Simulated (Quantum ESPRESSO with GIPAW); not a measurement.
# YSF: ⁸⁹Y shift tensor and powder pattern

YSF, tetragonal, space group P4/nmm (No. 129). Shieldings were computed by the GIPAW method with PBEsol in Quantum ESPRESSO, after the atoms had been relaxed in the given cell. The plot shows what the Y site would give in a powder that doesn't spin, from the shielding tensor alone; couplings to other nuclei are left out, and 6.6 ppm of broadening is added. No reference line is used, so all values count from the isotropic shift.

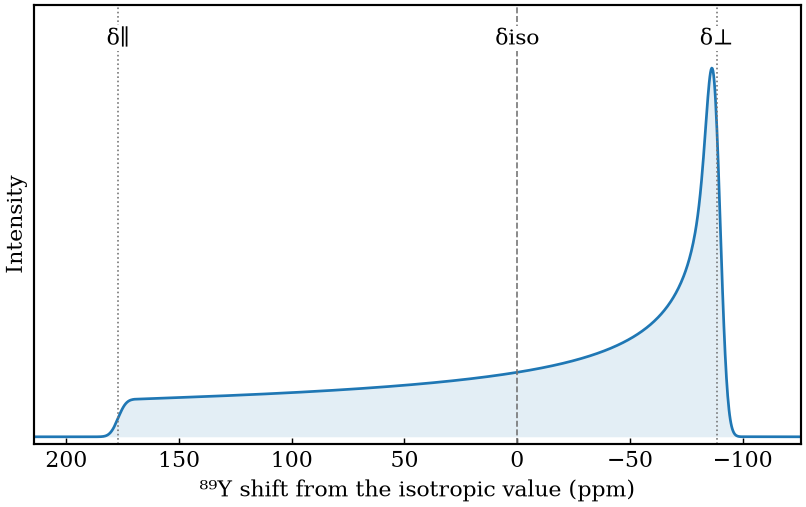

Each Y atom has four F and five S at 2.44 to 2.84 Å. Two of the three principal shifts coincide, so the pattern has one high edge at δ⊥ = −88.5 ppm, where the field lies across the unique axis, and runs out at δ∥ = 177.0 ppm, where it lies along it. Far more crystallites have the axis across the field than along it, which is why the edge at δ⊥ is the high one. The span is 265.5 ppm and the skew −1.00. Fast spinning at the magic angle would gather all this into one line at zero, the mean of the three. The structure is taken as given: this run doesn't tell whether it is the form that the compound takes at room conditions.

Wall times in the study that this comes from, which may hold more runs than are used here (PBEsol, YSF, 6 atoms, k-mesh 9×9×5, cutoff 55 Ry), all on 4 MPI ranks of Arm Neoverse V1, shared host:

| program | run | wall time |
| --- | --- | --- |
| Quantum ESPRESSO's pw.x | SCF | 52 s |
| Quantum ESPRESSO's gipaw.x | NMR shieldings | 13 min |

Each time is that of one step. Some steps read the files of earlier runs, which need not all be listed here.

[This study's Quantum ESPRESSO runs used a patched development version (8.0dev).]
